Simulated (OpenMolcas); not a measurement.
**Multiconfigurational calculation for V²⁺**

- system: V²⁺, among 6 point charges of −1.76 e at 1.89 Å, tetragonal octahedron (D4h), axial distortion 1.2, whose field is part of the energies.
- method: state-averaged CASSCF, active space 3 electrons in the shell 3d, basis ANO-RCC-VDZP, DKH2 scalar Hamiltonian, spin-orbit coupling by RASSI with atomic mean-field integrals (OpenMolcas)

Input:
```
&GATEWAY
Coord
1

V 0.0 0.0 0.0
Basis=ANO-RCC-VDZP
Group=XYZ
NoMove
AngMom=0.0 0.0 0.0
AMFI
XField
3 Angstrom 0
1.890000 0.000000 0.000000 -1.760000
0.000000 1.890000 0.000000 -1.760000
0.000000 0.000000 2.268000 -1.760000
&SEWARD
&RASSCF
FileOrb=start.orb
Symmetry=1
Spin=4
nActEl=3 0 0
Inactive=3 6
Ras2=5 0
CIRoot=10 10 1
SDav=10
CIMx=300
Iter=120 100
PrWF=0.3
OrbListing=Nothing
MaxOrb=0
SupSym
1
10 4 5 6 7 8 11 12 13 14 15
0
>>> COPY $Project.JobIph JOB001
&RASSCF
FileOrb=start.orb
Symmetry=1
Spin=2
nActEl=3 0 0
Inactive=3 6
Ras2=5 0
CIRoot=40 40 1
SDav=40
CIMx=300
Iter=120 100
PrWF=0.3
OrbListing=Nothing
MaxOrb=0
SupSym
1
10 4 5 6 7 8 11 12 13 14 15
0
>>> COPY $Project.JobIph JOB002
&RASSI
NrOfJobIphs=2 10 40
1 2 3 4 5 6 7 8 9 10
1 2 3 4 5 6 7 8 9 10 11 12 13 14 15 16 17 18 19 20 21 22 23 24 25 26 27
28 29 30 31 32 33 34 35 36 37 38 39 40
IphNames
JOB001
JOB002
EJob
SpinOrbit
DIPRint=1.0
SOCoupling=1000.0
Subsets=2
Property=9
'ANGMOM' 1 'ANGMOM' 2 'ANGMOM' 3 'MLTPL  1' 1 'MLTPL  1' 2 'MLTPL  1' 3
'AMFI' 1 'AMFI' 2 'AMFI' 3
SOProperty=3
'ANGMOM' 1 'ANGMOM' 2 'ANGMOM' 3
```

The file start.orb holds starting orbitals from an earlier step. A driver script formed the levels outside the program, from RASSI's spin-orbit matrix and the active-space energies, averaged over the components of each term or state.

Command:
```bash
OMP_NUM_THREADS=1 MOLCAS_MEM=1689 MOLCAS_PROJECT=a pymolcas a.inp > a.log  # once for each step of the input, in one work folder
```

The program's output (extracts):
```
--- SEWARD ---
Basis set label: V.ANO-RCC...5S4P2D1F.

      Electronic valence basis set:
      ------------------
      Associated Effective Charge  23.000000 au
      Associated Actual Charge     23.000000 au
      Nuclear Model: Point charge

      Shell  nPrim  nBasis  Cartesian Spherical Contaminant
         s      21       5        X
         p      15       4        X
         d      10       2                 X
         f       6       1                 X
                  Relativistic Douglas-Kroll-Hess integrals:
                    - DKH order of Hamiltonian: 2
                    - DKH order of Properties : 0
                  Atomic mean-field integrals
--- RASSCF ---
Wave function specifications:
      -----------------------------

      Number of closed shell electrons          18
      Number of electrons in active shells       3
      Max number of holes in RAS1 space          0
      Max nr of electrons in RAS3 space          0
      Number of inactive orbitals                9
      Number of active orbitals                  5
      Number of secondary orbitals              20
      Spin quantum number                      1.5
      State symmetry                             1
Orbital specifications:
      -----------------------

      Symmetry species                           1   2
                                                ag  au
      Frozen orbitals                            0   0
      Inactive orbitals                          3   6
      Active orbitals                            5   0
      RAS1 orbitals                              0   0
      RAS2 orbitals                              5   0
      RAS3 orbitals                              0   0
      Secondary orbitals                         7  13
      Deleted orbitals                           0   0
      Number of basis functions                 15  19
      Number of CSFs                            10
      Number of root(s) required                10
      Iter CI   SX   CI       RASSCF       Energy    max ROT     max BLB   max BLB  Level Ln srch  Step   QN
          iter iter root      energy       change     param      element    value   shift minimum  type update
 Nr of preliminary CI iterations:   1
        1   1    6    0  -952.96145745    0.00E+00  -2.10E-01*   5  11 2 -1.34E-01*  0.00   0.00    SX    NO
        2   1    7    0  -952.98697637   -2.55E-02*  1.08E-01*   6  12 2  1.21E-01*  0.12   0.00    SX    NO
        3   1    6    0  -952.99360309   -6.63E-03* -7.73E-02    5  11 2 -7.83E-02*  0.00   0.00    SX    NO
        4   1    6    0  -952.99584047   -2.24E-03*  6.22E-02    6  12 2  6.26E-02*  0.08   0.00    SX    NO
        5   1    6    0  -952.99765237   -1.81E-03* -2.42E-02    5  11 2 -4.86E-02*  0.02   0.57    LS   YES
        6   1    5    0  -953.00024975   -2.60E-03* -2.54E-03    5  11 2 -5.06E-03*  0.04   1.11    QN   YES
        7   1    4    0  -953.00027539   -2.56E-05* -2.27E-05    5  11 2 -1.25E-04*  0.04   1.01    QN   YES
        8   1    3    0  -953.00027539   -6.88E-09   4.02E-06    4  10 2 -1.09E-05   0.04   1.06    QN   YES
      Convergence after  8 iterations
        9   1    3    0  -953.00027539   -8.58E-11   4.02E-06    6  12 2  9.13E-07   0.04   1.06    QN   YES
      Natural orbitals and occupation numbers for root  1
      sym 1:   0.000000   1.000000   1.000000   0.000000   1.000000
      Natural orbitals and occupation numbers for root  2
      sym 1:   0.946999   0.946999   1.000000   0.053001   0.053001
      Natural orbitals and occupation numbers for root  3
      sym 1:   0.946999   0.053001   1.000000   0.053001   0.946999
::    RASSCF root number  1 Total energy:   -953.06375405
::    RASSCF root number  2 Total energy:   -953.03500472
::    RASSCF root number  3 Total energy:   -953.03500472
::    RASSCF root number  4 Total energy:   -953.02275678
::    RASSCF root number  5 Total energy:   -953.02031928
::    RASSCF root number  6 Total energy:   -952.99656228
::    RASSCF root number  7 Total energy:   -952.99656228
::    RASSCF root number  8 Total energy:   -952.94994238
::    RASSCF root number  9 Total energy:   -952.94142371
::    RASSCF root number 10 Total energy:   -952.94142371
--- RASSCF ---
Wave function specifications:
      -----------------------------

      Number of closed shell electrons          18
      Number of electrons in active shells       3
      Max number of holes in RAS1 space          0
      Max nr of electrons in RAS3 space          0
      Number of inactive orbitals                9
      Number of active orbitals                  5
      Number of secondary orbitals              20
      Spin quantum number                      0.5
      State symmetry                             1
Orbital specifications:
      -----------------------

      Symmetry species                           1   2
                                                ag  au
      Frozen orbitals                            0   0
      Inactive orbitals                          3   6
      Active orbitals                            5   0
      RAS1 orbitals                              0   0
      RAS2 orbitals                              5   0
      RAS3 orbitals                              0   0
      Secondary orbitals                         7  13
      Deleted orbitals                           0   0
      Number of basis functions                 15  19
      Number of CSFs                            40
      Number of root(s) required                40
      Iter CI   SX   CI       RASSCF       Energy    max ROT     max BLB   max BLB  Level Ln srch  Step   QN
          iter iter root      energy       change     param      element    value   shift minimum  type update
 Nr of preliminary CI iterations:   1
        1   1    4    0  -952.90747026    0.00E+00   2.52E-02    6  13 1 -8.28E-03*  0.01   0.00    SX    NO
        2   1    6    0  -952.90808610   -6.16E-04*  1.95E-02    4  12 2 -2.60E-02*  0.00   0.00    SX    NO
        3   1    6    0  -952.90819971   -1.14E-04*  1.92E-02    4  12 2  2.02E-02*  0.01   0.00    SX    NO
        4   1    6    0  -952.90826083   -6.11E-05* -1.77E-02    4  12 2 -1.93E-02*  0.00   0.00    SX    NO
        5   1    6    0  -952.90833420   -7.34E-05*  8.14E-03    4  12 2  1.79E-02*  0.01   0.52    LS   YES
        6   1    5    0  -952.90872386   -3.90E-04* -3.06E-04    6  11 2  8.36E-04*  0.00   1.04    QN   YES
        7   1    3    0  -952.90872456   -6.96E-07* -3.89E-06    6  11 2  1.23E-05   0.00   1.00    QN   YES
        8   1    3    0  -952.90872456   -1.14E-10  -7.06E-07    5  10 2  1.55E-06   0.00   1.11    QN   YES
      Convergence after  8 iterations
        9   1    3    0  -952.90872456   -2.27E-12  -7.06E-07    4  12 2 -5.11E-08   0.00   1.11    QN   YES
      Natural orbitals and occupation numbers for root  1
      sym 1:   0.265549   1.696561   0.017783   0.959399   0.060707
      Natural orbitals and occupation numbers for root  2
      sym 1:   1.696561   0.959399   0.017783   0.060707   0.265549
      Natural orbitals and occupation numbers for root  3
      sym 1:   0.993347   0.993347   0.122747   0.010981   0.879577
::    RASSCF root number  1 Total energy:   -952.99657442
::    RASSCF root number  2 Total energy:   -952.99657442
::    RASSCF root number  3 Total energy:   -952.99496551
::    RASSCF root number  4 Total energy:   -952.99100129
::    RASSCF root number  5 Total energy:   -952.98900465
::    RASSCF root number  6 Total energy:   -952.97497749
::    RASSCF root number  7 Total energy:   -952.96838146
::    RASSCF root number  8 Total energy:   -952.96468940
::    RASSCF root number  9 Total energy:   -952.96468940
::    RASSCF root number 10 Total energy:   -952.96413554
::    RASSCF root number 11 Total energy:   -952.96413554
::    RASSCF root number 12 Total energy:   -952.96181437
::    RASSCF root number 13 Total energy:   -952.95945872
::    RASSCF root number 14 Total energy:   -952.95432772
::    RASSCF root number 15 Total energy:   -952.94424198
::    RASSCF root number 16 Total energy:   -952.94424198
::    RASSCF root number 17 Total energy:   -952.93680593
::    RASSCF root number 18 Total energy:   -952.93566999
::    RASSCF root number 19 Total energy:   -952.92475997
::    RASSCF root number 20 Total energy:   -952.92150367
::    RASSCF root number 21 Total energy:   -952.92150367
::    RASSCF root number 22 Total energy:   -952.91609167
::    RASSCF root number 23 Total energy:   -952.91609167
::    RASSCF root number 24 Total energy:   -952.89443425
::    RASSCF root number 25 Total energy:   -952.89389477
::    RASSCF root number 26 Total energy:   -952.89066562
::    RASSCF root number 27 Total energy:   -952.88753810
::    RASSCF root number 28 Total energy:   -952.88753810
::    RASSCF root number 29 Total energy:   -952.87529336
::    RASSCF root number 30 Total energy:   -952.87126087
--- RASSI ---
SPIN-FREE ENERGIES:
  (Shifted by EMIN (a.u.) =       -953.0637540519)

 SF State       Relative EMIN(au)   Rel lowest level(eV)    D:o, cm**(-1)      L_eff

     1             0.0000000000        0.0000000000              0.0000         3.0
     2             0.0287493309        0.7823091464           6309.7488         2.9
     3             0.0287493309        0.7823091464           6309.7488         2.9
     4             0.0409972714        1.1155925859           8997.8610         3.0
     5             0.0434347695        1.1819202902           9532.8300         2.3
    11             0.0671796330        1.8280509402          14744.2252         3.9
    12             0.0671796330        1.8280509402          14744.2252         3.9
     6             0.0671917753        1.8283813508          14746.8901         3.0
     7             0.0671917753        1.8283813508          14746.8901         3.0
    13             0.0687885423        1.8718315951          15097.3400         3.9
    14             0.0727527591        1.9797034271          15967.3850         4.0
    15             0.0747493995        2.0340347810          16405.5969         4.1
    16             0.0887765612        2.4157332951          19484.2030         3.9
    17             0.0953725881        2.5952203329          20931.8636         4.0
    18             0.0990646562        2.6956866235          21742.1789         4.3
    19             0.0990646562        2.6956866235          21742.1789         4.3
    20             0.0996185137        2.7107578548          21863.7366         3.6
    21             0.0996185137        2.7107578548          21863.7366         3.6
    22             0.1019396832        2.7739200931          22373.1744         4.7
    23             0.1042953353        2.8380206533          22890.1803         3.6
    24             0.1094263321        2.9776421883          24016.3039         4.0
     8             0.1138116706        3.0969733285          24978.7745         2.0
    25             0.1195120701        3.2520891019          26229.8675         3.2
    26             0.1195120701        3.2520891019          26229.8675         3.2
    10             0.1223303372        3.3287780556          26848.4057         1.1
     9             0.1223303372        3.3287780556          26848.4057         1.1
    27             0.1269481194        3.4544343111          27861.8917         2.2
    28             0.1280840621        3.4853448861          28111.2023         3.7
    29             0.1389940846        3.7822217223          30505.6755         3.5
    30             0.1422503841        3.8708301457          31220.3506         4.4
    31             0.1422503841        3.8708301457          31220.3506         4.4
    32             0.1476623822        4.0180981168          32408.1469         4.3
    33             0.1476623822        4.0180981168          32408.1469         4.3
    34             0.1693198029        4.6074265568          37161.4013         3.8
    35             0.1698592855        4.6221066246          37279.8041         4.7
    36             0.1730884322        4.7099761829          37988.5198         2.9
    37             0.1762159502        4.7950802847          38674.9307         3.5
    38             0.1762159502        4.7950802847          38674.9307         3.5
    39             0.1884606889        5.1282765973          41362.3402         3.3
    40             0.1924931842        5.2380063856          42247.3706         3.0
Eigenvalues of complex Hamiltonian:
   -----------------------------------
  (Shifted by EMIN (a.u.) =       -953.0637540519)

 SO State       Relative EMIN(au)   Rel lowest level(eV)    D:o, cm**(-1)     J-value

     1            -0.0000491267        0.0000000000              0.0000         2.8
     2            -0.0000491267        0.0000000000              0.0000         2.8
     3            -0.0000454237        0.0001007646              0.8127         2.6
     4            -0.0000454237        0.0001007646              0.8127         2.6
     5             0.0282063189        0.7688698445           6201.3535         2.3
     6             0.0282063189        0.7688698445           6201.3535         2.3
     7             0.0285683209        0.7787204189           6280.8038         2.6
     8             0.0285683209        0.7787204189           6280.8038         2.6
     9             0.0289009412        0.7877714805           6353.8055         2.6
    10             0.0289009412        0.7877714805           6353.8055         2.6
    11             0.0292128077        0.7962577992           6422.2523         2.3
    12             0.0292128077        0.7962577992           6422.2523         2.3
    13             0.0409311585        1.1151303701           8994.1330         2.8
    14             0.0409311585        1.1151303701           8994.1330         2.8
    15             0.0409780703        1.1164069030           9004.4289         2.6
    16             0.0409780703        1.1164069030           9004.4289         2.6
    17             0.0433925786        1.1821090214           9534.3523         2.6
    18             0.0433925786        1.1821090214           9534.3523         2.6
    19             0.0434173903        1.1827841823           9539.7978         2.9
    20             0.0434173903        1.1827841823           9539.7978         2.9
    21             0.0666685298        1.8154799202          14642.8331         3.5
    22             0.0666685298        1.8154799202          14642.8331         3.5
    23             0.0669838210        1.8240594307          14712.0315         2.7
    24             0.0669838210        1.8240594307          14712.0315         2.7
    25             0.0670808760        1.8267004316          14733.3326         3.2
    26             0.0670808760        1.8267004316          14733.3326         3.2
    27             0.0672684929        1.8318057493          14774.5098         3.2
    28             0.0672684929        1.8318057493          14774.5098         3.2
    29             0.0673070330        1.8328544780          14782.9683         2.7
    30             0.0673070330        1.8328544780          14782.9683         2.7
    31             0.0675328839        1.8390001926          14832.5369         3.2
    32             0.0675328839        1.8390001926          14832.5369         3.2
    33             0.0690240443        1.8795767353          15159.8087         3.4
    34             0.0690240443        1.8795767353          15159.8087         3.4
    35             0.0727517018        1.9810114635          15977.9350         3.6
    36             0.0727517018        1.9810114635          15977.9350         3.6
    37             0.0747410866        2.0351453829          16414.5545         2.9
    38             0.0747410866        2.0351453829          16414.5545         2.9
    39             0.0888049742        2.4178432601          19501.2210         3.5
    40             0.0888049742        2.4178432601          19501.2210         3.5
    41             0.0954031313        2.5973882618          20949.3491         3.0
Weights of the five most important spin-orbit-free states for each spin-orbit state.

 SO State  Total energy (au)           Spin-free states, spin, and weights
 -------------------------------------------------------------------------------------------------------
    1        -0.000049       1 1.5  0.9987    3 1.5  0.0006    2 1.5  0.0006    4 1.5  0.0000   16 0.5  0.0000
    2        -0.000049       1 1.5  0.9987    3 1.5  0.0006    2 1.5  0.0006    4 1.5  0.0000   16 0.5  0.0000
    3        -0.000045       1 1.5  0.9989    4 1.5  0.0004    2 1.5  0.0002    3 1.5  0.0002   20 0.5  0.0001
    4        -0.000045       1 1.5  0.9989    4 1.5  0.0004    2 1.5  0.0002    3 1.5  0.0002   20 0.5  0.0001
    5         0.028206       2 1.5  0.4994    3 1.5  0.4994    1 1.5  0.0005    6 1.5  0.0002    7 1.5  0.0002
    6         0.028206       3 1.5  0.4994    2 1.5  0.4994    1 1.5  0.0005    7 1.5  0.0002    6 1.5  0.0002
    7         0.028568       3 1.5  0.4992    2 1.5  0.4992    5 1.5  0.0007    1 1.5  0.0007    6 1.5  0.0000
    8         0.028568       3 1.5  0.4992    2 1.5  0.4992    5 1.5  0.0007    1 1.5  0.0007    6 1.5  0.0000
    9         0.028901       3 1.5  0.4990    2 1.5  0.4990    5 1.5  0.0011    1 1.5  0.0005   13 0.5  0.0002
   10         0.028901       2 1.5  0.4990    3 1.5  0.4990    5 1.5  0.0011    1 1.5  0.0005   13 0.5  0.0002
   11         0.029213       2 1.5  0.4991    3 1.5  0.4991    5 1.5  0.0007   13 0.5  0.0004    6 1.5  0.0002
   12         0.029213       2 1.5  0.4991    3 1.5  0.4991    5 1.5  0.0007   13 0.5  0.0004    6 1.5  0.0002
```

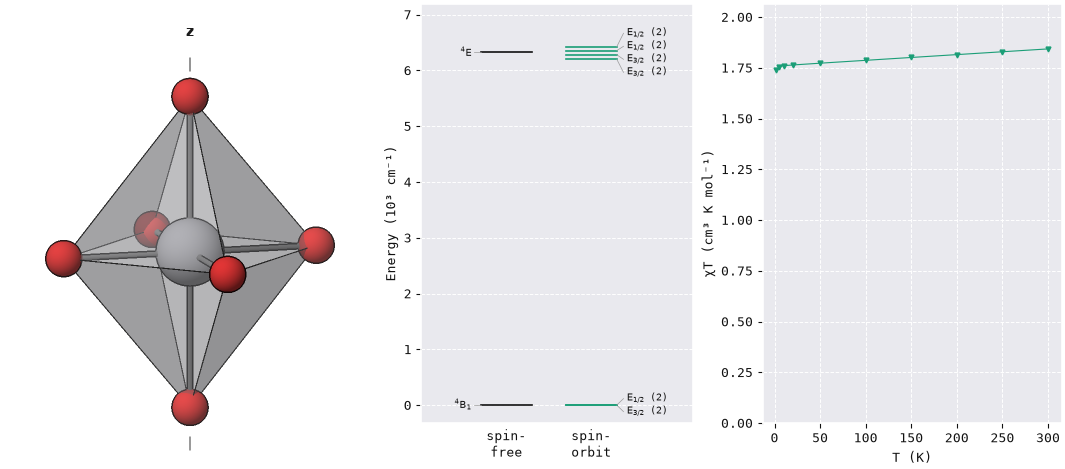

*V²⁺ (3d³) among 6 point charges of −1.76 e at 1.89 Å, arranged as: tetragonal octahedron (D4h), axial distortion 1.2, with its levels and susceptibility. Labels give the representation in O, Td, D4 or D3 as the site allows (double group for half-integer spin) where it could be assigned and, in brackets, the degeneracy; spin-free states, where drawn, share the zero of the spin-orbit levels. Powder susceptibility by Van Vleck's formula.*

The ground level is E₃/₂, a Kramers doublet, 100 % from states of spin multiplicity 4. Its principal g values are 1.95, 3.86 and 3.86, easy-plane. The next level lies at 0.81 cm⁻¹ (E₁/₂). The lowest spin-free state is ⁴B₁, from the free-ion F term; of the same spin there follows at 6,310 cm⁻¹ (⁴E) above it. χT is 1.74 cm³ K mol⁻¹ at 2 K and 1.84 at 300 K, an effective moment of 3.84 μB.

Summary:

- outcome: converged
- energy of the lowest spin-free term: −953.06375 hartree
- energy of the lowest spin-orbit level: −953.06380 hartree
- largest spread among components of a term: 0.0 cm⁻¹
- hardware: 1 CPU thread, shared host
- wall time: 10 s

Remarks:

Without dynamic correlation the splittings between terms come out too large, often by 20 to 50 %. To bear in mind: point charges lack covalency, field too small at true ligand charges.
